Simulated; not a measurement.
# Travelling and decaying states in Ca₂NF

Ca₂NF in the trigonal space group R3̄m; a = 3.543 Å and c = 17.465 Å. The states were computed for this cell by PBE. Shown are waves along the normal of the (001) plane, without any component across it: on the right those that travel, on the left how fast the others decay. Energies count from the highest filled level.

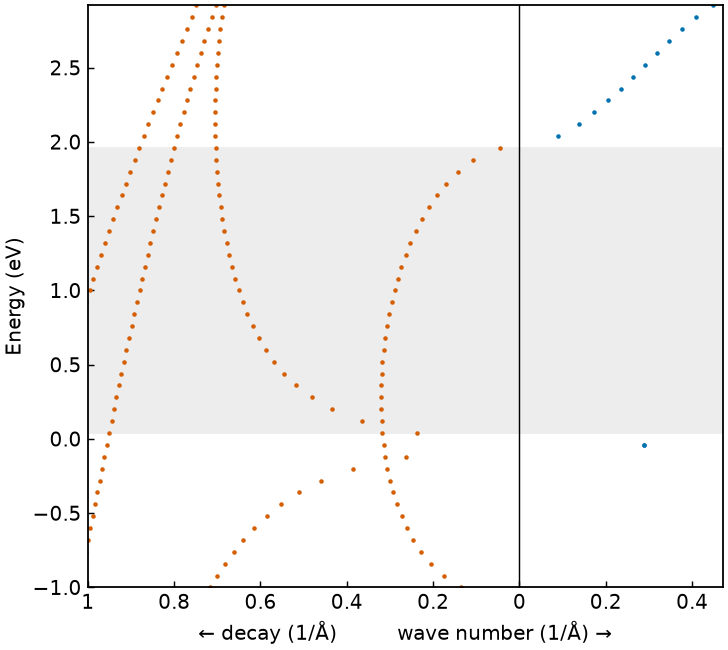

In the shaded range no wave travels along this direction; there every state dies off. The slowest one falls off by a factor e over 3.1 Å where it decays the fastest, 0.2 eV above the lower edge of that range. The chance to tunnel goes with the square of the amplitude: a layer 1.0 nm thick passes of the order of exp(−2 × 0.32 × 10) = 0.002 of the waves at that energy. PBE makes the gap too small as a rule, and with it the decay. Whether Ca₂NF takes this structure at room conditions isn't tested here.

Measured cost: 21 s on 2 threads of Arm Neoverse N1, overloaded host (SCF and transmission, PBE, Ca2NF, 4 atoms, k-mesh 8×8×8, cutoff 420 eV).
